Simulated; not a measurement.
# Quasi-harmonic free energies of InPd

InPd (space group Pm3̄m, No. 221). Phonons at six volumes (PBEsol) give the vibrational free energy that is added to the static energy. Triangles mark the minima; the curves are shifted so that they don't overlap.

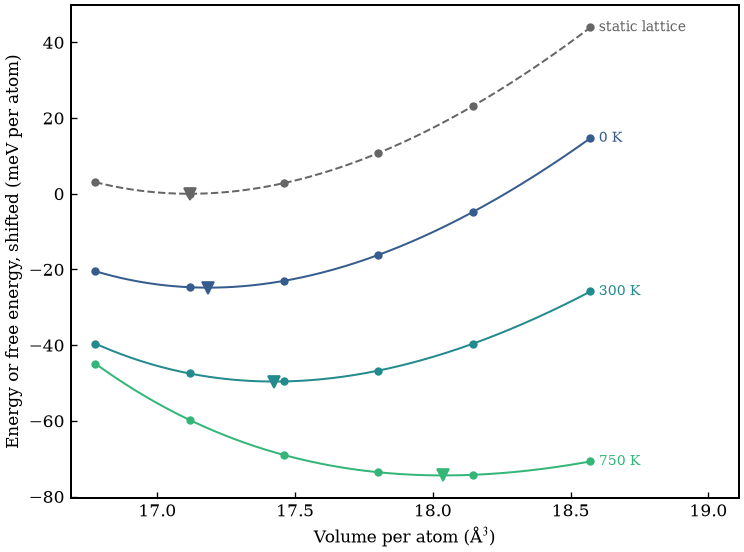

Zero-point vibrations alone move the best volume from 17.12 to 17.18 Å³ per atom, by 0.39 %. At 750 K the minimum lies at 18.04 Å³, 5.0 % above that at 0 K. Where phonons soften on expansion, a larger volume gains entropy, and with temperature that outweighs the elastic cost.

Unless a measurement is named, the values are calculated.

Measured cost: 8.6 min on 4 threads of Arm Neoverse V2, shared host (DFPT phonons, PBEsol, InPd, 2 atoms, k-mesh 16×16×16, cutoff 420 eV, q-mesh 4×4×4).
